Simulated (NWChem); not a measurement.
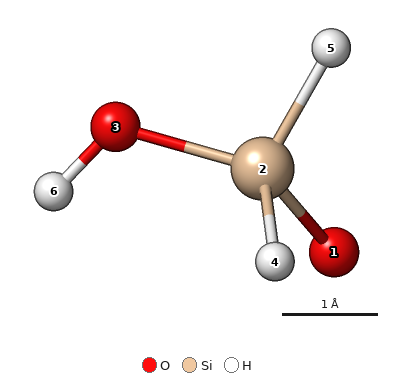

Fig. 1: The structure (ball-and-stick view, seen at a tilt; atoms are numbered from 1 in the order of the input). Bond lengths as drawn: H–O 0.96 Å, H–Si 1.48 to 1.49 Å and O–Si 1.63 to 1.65 Å.

# Excited-state calculation of SiH$_{3}$O$_{2}$ (part 1 of 2)

System: SiH$_{3}$O$_{2}$, multiplicity 2, SMILES [O][SiH2]O.
Method: TDA (PBE)/x2c-SVPall, UKS, dispersion D3(BJ), DKH3, COSMO solvent cyclohexane (NWChem 7.3.0).

The geometry comes from this level: PBE0-D4/def2-TZVP.

**Output**
```
Northwest Computational Chemistry Package (NWChem) 7.3.0
             --------------------------------------------------------

           Job information
           ---------------

    nwchem branch   = 7.3.0
    use scalapack   = T
    input           = work.nw
    prefix          = work.
    data base       = ./work.db
    status          = startup
    nproc           =        1

           Memory information
           ------------------

    heap     =     28835834 doubles =      220.0 Mbytes
    stack    =    115343359 doubles =      880.0 Mbytes
    global   =    144179200 doubles =     1100.0 Mbytes (distinct from heap & stack)
    total    =    288358393 doubles =     2200.0 Mbytes
    verify   = yes
    hardfail = no

           Directory information
           ---------------------

  0 permanent = .
  0 scratch   = .

                                NWChem Input Module
                                -------------------

                                      H3O2Si
                                      ------

 Scaling coordinates for geometry "geometry" by  1.889725989
 (inverse scale =  0.529177249)

                             Geometry "geometry" -> ""
                             -------------------------

 Output coordinates in angstroms (scale by  1.889725989 to convert to a.u.)

  No.       Tag          Charge          X              Y              Z
 ---- ---------------- ---------- -------------- -------------- --------------
    1 O                    8.0000     0.00000000     0.00000000     0.00000000
    2 Si                  14.0000     0.00000000     0.00000000     1.64744200
    3 O                    8.0000     1.45141863     0.00000000     2.39394380
    4 H                    1.0000    -0.75928766     1.26903360     1.86247092
    5 H                    1.0000    -0.69194134    -1.20347458     2.15719552
    6 H                    1.0000     2.07192665     0.70556374     2.20439338

      Atomic Mass
      -----------

      O                 15.994910
      Si                27.976930
      H                  1.007825

 Effective nuclear repulsion energy (a.u.)     110.7352597209

            Nuclear Dipole moment (a.u.)
            ----------------------------
        X                 Y               Z
 ---------------- ---------------- ----------------
    23.1152165743     1.4572107290    91.5379455373

                                Z-matrix (user)
                                --------

 Units are Angstrom for bonds and degrees for angles

      Type          Name      I     J     K     L     M      Value
      ----------- --------  ----- ----- ----- ----- ----- ----------
    1 Stretch                  2     1                       1.64744
    2 Stretch                  3     2                       1.63214
    3 Bend                     3     2     1               117.21792
    4 Stretch                  4     2                       1.49439
    5 Bend                     4     2     3               112.70711
    6 Torsion                  4     2     3     1        -112.99337
    7 Stretch                  5     2                       1.47885
    8 Bend                     5     2     4               113.81224
    9 Torsion                  5     2     4     1        -116.41695
   10 Stretch                  6     3                       0.95853
   11 Bend                     6     3     2               119.02740
   12 Torsion                  6     3     2     5         179.93881

            XYZ format geometry
            -------------------
     6
 geometry
 O                     0.00000000     0.00000000     0.00000000
 Si                    0.00000000     0.00000000     1.64744200
 O                     1.45141863     0.00000000     2.39394380
 H                    -0.75928766     1.26903360     1.86247092
 H                    -0.69194134    -1.20347458     2.15719552
 H                     2.07192665     0.70556374     2.20439338

 ==============================================================================
                                internuclear distances
 ------------------------------------------------------------------------------
       center one      |      center two      | atomic units |  angstroms
 ------------------------------------------------------------------------------
    2 Si               |   1 O                |     3.11321  |     1.64744
    3 O                |   2 Si               |     3.08430  |     1.63214
    4 H                |   2 Si               |     2.82399  |     1.49439
    5 H                |   2 Si               |     2.79461  |     1.47885
    6 H                |   3 O                |     1.81136  |     0.95853
 ------------------------------------------------------------------------------
                         number of included internuclear distances:          5
 ==============================================================================

 ==============================================================================
                                 internuclear angles
 ------------------------------------------------------------------------------
        center 1       |       center 2       |       center 3       |  degrees
 ------------------------------------------------------------------------------
    1 O                |   2 Si               |   3 O                |   117.22
    1 O                |   2 Si               |   4 H                |    98.27
    1 O                |   2 Si               |   5 H                |   110.16
    3 O                |   2 Si               |   4 H                |   112.71
    3 O                |   2 Si               |   5 H                |   104.98
    4 H                |   2 Si               |   5 H                |   113.81
    2 Si               |   3 O                |   6 H                |   119.03
 ------------------------------------------------------------------------------
                            number of included internuclear angles:          7
 ==============================================================================

 Summary of "ao basis" -> "" (spherical)
 ------------------------------------------------------------------------------
       Tag                 Description            Shells   Functions and Types
 ---------------- ------------------------------  ------  ---------------------
 *                         x2c-SVPall                 on all atoms

Douglas-Kroll integrals are switched on !

Integrals for the no-pair equation with
Douglas-Kroll Hamiltonian correct to third order in the external potential
will be computed (3rd-order Douglas-Kroll).

  pbe96 is a nonlocal functional; adding pw91lda local functional.

                                 NWChem DFT Module
                                 -----------------

                                      H3O2Si

                      Basis "ao basis" -> "ao basis" (spherical)
                      -----
  [basis functions not shown]

 Summary of "ao basis" -> "ao basis" (spherical)
 ------------------------------------------------------------------------------
       Tag                 Description            Shells   Functions and Types
 ---------------- ------------------------------  ------  ---------------------
 O                         x2c-SVPall                6       14   3s2p1d
 Si                        x2c-SVPall                8       18   4s3p1d
 H                         x2c-SVPall                3        5   2s1p

 in cosmo_initialize ...
 calling solv_data for solv:cychexan

 solvent parameters
 solvname_short: cychexan
 solvname_long:  cyclohexane
 dielec:        2.0165

          ---------------
          -cosmo- solvent
          ---------------
 Cosmo: York-Karplus, doi: 10.1021/jp992097l
 dielectric constant -eps-     =   2.02
 screen = (eps-1)/(eps    )    =   0.50409
 surface charge correction     = lagrangian

   van der Waals surface
 --------------------------

 ---------- ATOMIC COORDINATES (A.U.) ------------ VDWR(ANG.) --
     1    0.00000000    0.00000000    0.00000000     1.720
     2    0.00000000    0.00000000    3.11321396     2.457
     3    2.74278351    0.00000000    4.52389781     1.720
     4   -1.43484562    2.39812578    3.51955971     1.300
     5   -1.30757953   -2.27423719    4.07650843     1.300
     6    3.91537364    1.33332214    4.16569945     1.300
 number of segments per atom =         32
 number of   points per atom =         32
 atom (   nspa,  nppa )
 ----------------------
    1 (     16,     0 )       0
    2 (     24,     0 )       0
    3 (     14,     0 )       0
    4 (     14,     0 )       0
    5 (     13,     0 )       0
    6 (     15,     0 )       0
 number of -cosmo- surface points =       96
 molecular surface =     93.054 angstrom**2
 molecular volume  =     77.096 angstrom**3
 G(cav/disp)       =      1.325 kcal/mol
 -lineq- algorithm             =   0
 -bem- low  level              =   2
 -bem- from -octahedral-
 gaussian surface charge width =   4.50000
 degree of switching           =   1.00000
 switching function tolerance  =   0.00010
 atomic radii =
 --------------
    1  8.000  1.720
    2 14.000  2.457
    3  8.000  1.720
    4  1.000  1.300
    5  1.000  1.300
    6  1.000  1.300
 ...... end of -cosmo- initialization ......

  Caching 1-el integrals
   Time after variat. SCF:      2.2
   Time prior to 1st pass:      2.2

           Memory utilization after 1st SCF pass:
           Heap Space remaining (MW):        0.00                  34
          Stack Space remaining (MW):      115.34           115342644

   convergence    iter        energy       DeltaE   RMS-Dens  Diis-err    time
 ---------------- ----- ----------------- --------- --------- ---------  ------
     COSMO gas phase
 d= 0,ls=0.0,diis     1   -441.7106225488 -5.52D+02  4.12D-02  2.91D-01     4.0
                                                     3.24D-02  3.50D-01
 d= 0,ls=0.0,diis     2   -439.7907007403  1.92D+00  3.65D-02  4.43D+00     5.5
                                                     2.62D-02  3.16D+00
 d= 0,ls=0.5,diis     3   -441.8701410062 -2.08D+00  2.18D-03  9.99D-02     7.1
                                                     2.10D-03  8.74D-02
 d= 0,ls=0.5,diis     4   -441.8995131588 -2.94D-02  1.09D-03  3.16D-02     8.6
                                                     7.79D-04  2.09D-02
 d= 0,ls=0.5,diis     5   -441.9083716358 -8.86D-03  7.77D-04  1.22D-02    10.2
                                                     4.77D-04  8.47D-03
  Resetting Diis
 d= 0,ls=0.5,diis     6   -441.9126581922 -4.29D-03  5.03D-04  3.22D-03    11.7
                                                     3.43D-04  2.52D-03
 d= 0,ls=0.5,diis     7   -441.9141680664 -1.51D-03  5.44D-04  8.02D-04    13.4
                                                     4.83D-04  7.70D-04
 d= 0,ls=0.5,diis     8   -441.9146380701 -4.70D-04  1.96D-04  6.91D-04    15.0
                                                     2.12D-04  6.27D-04
 d= 0,ls=0.5,diis     9   -441.9148905267 -2.52D-04  9.48D-05  2.14D-04    16.5
                                                     1.38D-04  1.96D-04
 d= 0,ls=0.5,diis    10   -441.9150070862 -1.17D-04  6.25D-05  5.14D-05    18.1
                                                     1.09D-04  5.77D-05
 d= 0,ls=0.5,diis    11   -441.9150634463 -5.64D-05  3.96D-05  8.82D-06    19.7
                                                     8.78D-05  2.20D-05
 d= 0,ls=0.5,diis    12   -441.9150965499 -3.31D-05  4.01D-05  1.06D-06    21.3
                                                     7.87D-05  1.39D-05
 d= 0,ls=0.5,diis    13   -441.9151205730 -2.40D-05  2.34D-05  1.09D-06    22.9
                                                     6.89D-05  1.28D-05
 d= 0,ls=0.5,diis    14   -441.9151397042 -1.91D-05  2.99D-05  1.80D-06    24.5
                                                     6.66D-05  1.18D-05
 d= 0,ls=0.5,diis    15   -441.9151547674 -1.51D-05  1.98D-05  7.13D-06    26.1
                                                     6.14D-05  1.33D-05
 d= 0,ls=0.5,diis    16   -441.9151682856 -1.35D-05  1.38D-05  9.29D-06    27.7
                                                     5.73D-05  1.33D-05
 d= 0,ls=0.5,diis    17   -441.9151806109 -1.23D-05  1.19D-05  9.51D-06    29.2
                                                     5.62D-05  1.24D-05
 d= 0,ls=0.5,diis    18   -441.9151933429 -1.27D-05  6.77D-06  6.95D-06    30.8
                                                     5.16D-05  8.53D-06
 d= 0,ls=0.5,diis    19   -441.9152041423 -1.08D-05  1.26D-05  4.19D-06    32.5
                                                     4.93D-05  6.19D-06
 d= 0,ls=0.5,diis    20   -441.9152117648 -7.62D-06  1.07D-05  6.51D-06    34.0
                                                     4.74D-05  6.82D-06
 d= 0,ls=0.5,diis    21   -441.9152186206 -6.86D-06  6.17D-06  8.52D-06    35.6
                                                     4.37D-05  7.29D-06
 d= 0,ls=0.5,diis    22   -441.9152252861 -6.67D-06  8.73D-06  7.74D-06    37.2
                                                     4.40D-05  6.92D-06
```

Run time: the NWChem run behind this (6 atoms in its input) took 2 min of wall time on one thread of Intel Xeon Platinum 8488C (Sapphire Rapids). Command: `nwchem work.nw > work.out`. The host was shared with other jobs, which can slow a run.
